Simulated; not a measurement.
# SnS (Pnma): zone-centre modes under pressure, part 4 of 4

Wanted: Grüneisen parameters and pressure coefficients of the modes of SnS (Pnma).

DFT PBEsol+D3(BJ), scalar-relativistic, plane waves, PAW; PAW set soft_1.

So far, highest optical mode at the zone centre (no LO-TO term) (cm⁻¹): step 5 (modes at rest) 279; step 7 (occupations Gaussian, smearing width 0.02 eV, volume ratio 0.96) 284.

In doubt: the program warns that the response may not be converged on this k-mesh (step 9), which bears on the force constants and all frequencies.

## 9. Zone-centre modes of the member: 1.06 times the volume at rest

The zone-centre modes follow for 1.06 times the volume at rest, with the response to a field.

input.yaml

```yaml
crystal:
  lattice:
    - [11.0978764611, 0.0, 0.0]
    - [0.0, 3.9827382188, 0.0]
    - [0.0, 0.0, 4.2510011455]
  atoms:
    - { symbol: S, position: [0.8532162767, 0.25, 0.4754214495] }
    - { symbol: S, position: [0.6467837233, 0.75, 0.9754214495] }
    - { symbol: S, position: [0.3532162767, 0.25, 0.0245785505] }
    - { symbol: S, position: [0.1467837233, 0.75, 0.5245785505] }
    - { symbol: Sn, position: [0.118369068, 0.25, 0.1122445351] }
    - { symbol: Sn, position: [0.381630932, 0.75, 0.6122445351] }
    - { symbol: Sn, position: [0.618369068, 0.25, 0.3877554649] }
    - { symbol: Sn, position: [0.881630932, 0.75, 0.8877554649] }
kpoints:
  mp_grid: { grid: [4, 8, 8] }
hamiltonian:
  xc: pbesol
  dispersion: d3bj
  pseudopotentials: { kind: paw, paw: { folder: soft_1 }, xc_functional: pbe }
scf:
  occupations: { method: fixed }
output:
  eigenvalues: true
phonons:
  method: dfpt
  dielectric: true
  rigid_motions: translations
```

Launch:

```
$ dft run input.yaml --threads 4 --pin off --max-ram 16384MiB --backend cpu --events-out ev --progress --plain --runs-dir out
```

Numbers of over 12 decimals in the logs are rounded to 6 here.

What it wrote:

```text
[...]
Crystal: 8 atoms, lattice volume = 187.894 Å³
Basis set: ecut = 420 eV, 3675 PW (Γ), exchange–correlation on 160×60×60 points (8 copies of the dense FFT grid, shifted against one another)
Bands: 48, of which v1, the nominal top of the filled ones, is band 40 counted from 1 (39 counted from 0)
Symmetry: 8 space group operations
k-points: 132 of 256 (irreducible under 1 space group operation, time reversal used)
[...]
ω (cm⁻¹)  modes    IR ((D/Å)²/amu)
[...]
optical modes at Γ + LO–TO along q̂ = [0.0000, 1.0000, 0.0000]:
      ω (cm⁻¹)  modes    IR ((D/Å)²/amu)
[...]
optical modes at Γ + LO–TO along q̂ = [0.0000, 0.0000, 1.0000]:
      ω (cm⁻¹)  modes    IR ((D/Å)²/amu)
[...]
217.44      1             0.0000
        220.54      1             0.0000
        253.39      1            42.1871
        274.24      1             0.0000
[key lines of the parts left out:]
SCF converged after 10 iterations
Free energy (F): -27345.389659 eV
Fermi energy:    8.604837 eV
```

The job ended after 2.6 min (4 threads of AMD EPYC 9R45, shared host; peak memory 4.8 GiB; 10 min of CPU time).

This step gave:

```
sum-rule residual before enforcement                    : 1.21e-4 eV/Å²
miss of the charge sum rule                             : 0.01918 e
estimated error of the dielectric tensor                : 0.1932
estimated error of the Born charges                     : 0.06641 e
highest optical mode at the zone centre (no LO-TO term) : 274.2 cm⁻¹
lowest optical zone-centre mode                         : 38.64 cm⁻¹
mean high-frequency dielectric constant                 : 18.08
largest Born charge (third of the trace)                : -3.871 e
mean static dielectric constant                         : 43.87
top of the zone-centre spectrum with the field          : 274.2 cm⁻¹
```

Without the LO-TO term. Patterns of degenerate modes are one choice out of their space. The modes at Γ (shares of kinetic energy by element, %):

| mode | frequency (cm⁻¹) | symmetry | S % | Sn % |
| --- | --- | --- | --- | --- |
| 1 | 0.0 | acoustic | 21 | 79 |
| 2 | 0.0 | acoustic | 21 | 79 |
| 3 | 0.0 | acoustic | 21 | 79 |
| 4 | 38.6 | Ag | 12 | 88 |
| 5 | 48.2 | B3g | 17 | 83 |
| 6 | 54.8 | Au | 5 | 95 |
| 7 | 64.1 | B2g | 17 | 83 |
| 8 | 65.4 | B3u | 9 | 91 |
| 9 | 66.5 | B1g | 5 | 95 |
| 10 | 79.4 | B2g | 9 | 91 |
| 11 | 91.8 | Ag | 20 | 80 |
| 12 | 95.1 | B1u | 14 | 86 |
| 13 | 140.2 | B2u | 79 | 21 |
| 14 | 160.5 | B3g | 83 | 17 |
| 15 | 173.2 | B1u | 72 | 28 |
| 16 | 180.3 | B3u | 79 | 21 |
| 17 | 187.5 | Ag | 74 | 26 |
| 18 | 188.9 | Au | 95 | 5 |
| 19 | 202.9 | B1g | 95 | 5 |
| 20 | 208.8 | B3u | 91 | 9 |
| 21 | 217.4 | B2g | 92 | 8 |
| 22 | 220.1 | B1u | 92 | 8 |
| 23 | 220.5 | Ag | 94 | 6 |
| 24 | 274.2 | B2g | 82 | 18 |

Transverse modes. Infrared lines, with heights relative to the strongest:

| position (cm⁻¹) | lines merged | relative intensity |
| --- | --- | --- |
| 39 | 1 | 0.0 |
| 48 | 1 | 0.0 |
| 55 | 1 | 0.0 |
| 64 | 1 | 0.0 |
| 65 | 1 | 0.2 |
| 66 | 1 | 0.0 |
| 79 | 1 | 0.0 |
| 92 | 1 | 0.0 |
| 95 | 1 | 5.5 |
| 140 | 1 | 100 |
| 160 | 1 | 0.0 |
| 173 | 1 | 60 |
| 180 | 1 | 80 |
| 188 | 1 | 0.0 |
| 189 | 1 | 0.0 |
| 203 | 1 | 0.0 |
| 209 | 1 | 3.9 |
| 217 | 1 | 0.0 |
| 220 | 2 | 7.1 |
| 274 | 1 | 0.0 |

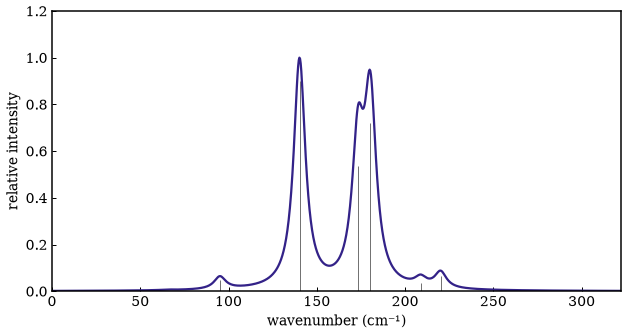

The infrared spectrum, broadened with Lorentzians of width 8 cm⁻¹; bars mark the lines.

Without the LO-TO term the lowest optical mode is real, 38.6 cm⁻¹, and the highest lies at 274.2 cm⁻¹.

The log warns of the k mesh: “the force constants stand on the 4×8×8 k-mesh, whose period is 6.64 times the interband length at k = (0.0000, 0.2500, 0.0000), direct gap 1.255 eV, under 14: take them and everything formed from them as unconverged”. So the frequencies of this run count as unconverged too.

## 10. All members side by side

The members are set side by side, also those not shown above.

Each row is one cell with its response, relaxed at fixed volume as far as symmetry leaves anything free; energies are extrapolated to zero smearing, and E0 is that at rest; the axis is the Cartesian z axis of the cell; members with a gap under 0.05 eV are left out; shape and atoms are relaxed in each cell where symmetry leaves them free. State of the crystal along the series:

| volume ratio | V (Å³/atom) | pressure (GPa) | E - E0 (meV/atom) | first cell vector (Å) | third cell vector (Å) | gap on mesh (eV) | ε∞ along the axis | ε∞ across the axis, mean | ε0 along the axis | ε0 across the axis, mean | largest Born charge in size, a third of the trace (e) | top mode with the field, highest of q along x, y and z (cm⁻¹) |
| --- | --- | --- | --- | --- | --- | --- | --- | --- | --- | --- | --- | --- |
| 0.96 | 21.27 | 2.239 | 5.914 | 10.77 | 4.024 | 0.171 | 25.07 | 29.82 | 63.51 | 87.58 | 4.649 | 284.3 |
| 0.98 | 21.71 | 1.043 | 1.408 | 10.84 | 4.067 | 0.3165 | 22.82 | 26.76 | 56.03 | 75.4 | 4.467 | 281.4 |
| 0.99 | 21.94 | 0.5036 | 0.3436 | 10.87 | 4.09 | 0.3879 | 21.86 | 25.35 | 52.82 | 70.36 | 4.382 | 280.1 |
| 1 | 22.16 | -0.003057 | 0 | 10.9 | 4.112 | 0.4507 | 21.01 | 24.09 | 50.07 | 66.05 | 4.303 | 279 |
| 1.02 | 22.6 | -0.9024 | 1.278 | 10.97 | 4.158 | 0.5625 | 19.48 | 21.87 | 45.04 | 58.39 | 4.149 | 277 |
| 1.04 | 23.04 | -1.676 | 4.872 | 11.03 | 4.204 | 0.6692 | 18.15 | 20.09 | 40.85 | 52.32 | 4.008 | 275.4 |
| 1.06 | 23.49 | -2.334 | 10.44 | 11.1 | 4.251 | 0.7722 | 16.99 | 18.63 | 37.28 | 47.16 | 3.871 | 274.2 |

Without the LO-TO term; each mode is tracked from rest by its pattern, and modes that stay within 0.3 cm⁻¹ of each other stand once; the 10 lowest of 21 levels; members with a gap under 0.05 eV are left out; shape and atoms are relaxed in each cell where symmetry leaves them free. Optical modes along the series:

| V (Å³/atom) | mode 4 Ag (cm⁻¹) | mode 5 Au (cm⁻¹) | mode 6 B3g (cm⁻¹) | mode 7 B3u (cm⁻¹) | mode 8 to B2g (cm⁻¹) | mode 9 to B1g (cm⁻¹) | mode 10 B2g (cm⁻¹) | mode 11 to Ag (cm⁻¹) | mode 12 to B1u (cm⁻¹) | mode 13 B2u (cm⁻¹) |
| --- | --- | --- | --- | --- | --- | --- | --- | --- | --- | --- |
| 21.27 | 34.08 | 50.12 | 60.1 | 58.41 | 62.95 | 73.97 | 96.01 | 107.8 | 104.5 | 117.8 |
| 21.71 | 36.13 | 51.19 | 57.48 | 59.98 | 66.76 | 72.06 | 89.96 | 104 | 102.7 | 123.3 |
| 21.94 | 36.9 | 51.7 | 56.21 | 60.73 | 68.34 | 71.18 | 87.09 | 102.2 | 101.8 | 125.9 |
| 22.16 | 37.47 | 52.17 | 54.95 | 61.43 | 69.59 | 70.34 | 84.39 | 100.5 | 100.9 | 128 |
| 22.6 | 38.29 | 53.13 | 52.6 | 62.85 | 70.89 | 68.89 | 80.02 | 97.28 | 99 | 132.6 |
| 23.04 | 38.64 | 53.99 | 50.33 | 64.15 | 68.75 | 67.62 | 78.62 | 94.41 | 97.03 | 136.6 |
| 23.49 | 38.64 | 54.78 | 48.16 | 65.4 | 64.13 | 66.54 | 79.4 | 91.84 | 95.07 | 140.2 |

From cubic fits (parabolas where under five rows exist) of ln ω and P against ln V through the rows within about 4 % of rest: γ = −d ln ω / d ln V and dω/dP = γ ω / B. Slopes at rest:

| mode | fitted frequency at rest (cm⁻¹) | Grüneisen parameter γ | dω/dP (cm⁻¹/GPa) |
| --- | --- | --- | --- |
| mode 4 Ag | 37.5 | -1.41 | -1.09 |
| mode 5 Au | 52.2 | -0.93 | -1 |
| mode 6 B3g | 55 | 2.22 | 2.51 |
| mode 7 B3u | 61.4 | -1.17 | -1.47 |
| mode 8 to B2g | 69.7 | -1.64 | -2.35 |
| mode 9 to B1g | 70.4 | 1.13 | 1.63 |
| mode 10 B2g | 84.3 | 3.08 | 5.34 |
| mode 11 to Ag | 100.5 | 1.66 | 3.44 |
| mode 12 to B1u | 100.9 | 0.92 | 1.91 |
| mode 13 B2u | 128.2 | -1.79 | -4.72 |
| mode 14 B3g | 159.8 | 0.03 | 0.11 |
| mode 15 B1u | 164.1 | -1 | -3.39 |
| mode 16 B3u | 182 | 0.49 | 1.82 |

## 11. Outcome

```
members                                                          : 7
highest optical mode at the zone centre (no LO-TO term), at rest : 279.0 cm⁻¹
bulk modulus at rest                                             : 48.6 GPa
mode 13 B2u, γ                                                   : -1.79
mode 14 B3g, γ                                                   : 0.03
mode 15 B1u, γ                                                   : -1.00
mode 16 B3u, γ                                                   : 0.49
```

The series spans -2.3 to 2.2 GPa, and the slope at rest gives a bulk modulus of 49 GPa. Among the modes in the table of slopes γ runs from -1.79 (mode 13 B2u) to 3.08 (mode 10 B2g). A negative γ means that the mode softens under pressure. ε∞ along z is 21.01 at rest, with d ln ε∞ / d ln V = -3.93. One k mesh and one cutoff serve the ground states and modes of all volumes; the field response picks its own mesh. At volume ratio 0.9, 0.92 and 0.94 the gap on the mesh is under 0.05 eV, where mesh and smearing no longer suit, so these members are left out. With the field response the log warns that the k mesh is coarse for the force constants too, so the frequencies are to be taken as unconverged. These are harmonic frequencies at zero temperature: anharmonic shifts, linewidths and thermal expansion are left out. Spin-orbit coupling is left out, which can matter for the heavy elements here. In at least one run the field response is not settled by the k meshes in reach, so its dielectric tensor, Born charges and longitudinal modes are rough. In the phonons the program holds the C6 weights of the dispersion term fixed, leaving out their change with coordination. The PAW files were made for PBE; the program adapts parts of them to the functional of the run, but their partial waves stay those of PBE, an approximation that was not tested in this session. Only the zone centre was solved, so an instability at another wavevector cannot show here.

[Logs are printed without paths, hosts, clocks, repeated set-up lines and the standing remarks that a program may print on its own settings, such as how far it seeks lower states.]

[Hosts, paths, dates, database ids (printed as entryN), source tags and the programs' standing remarks are cut or masked in the printed files.]
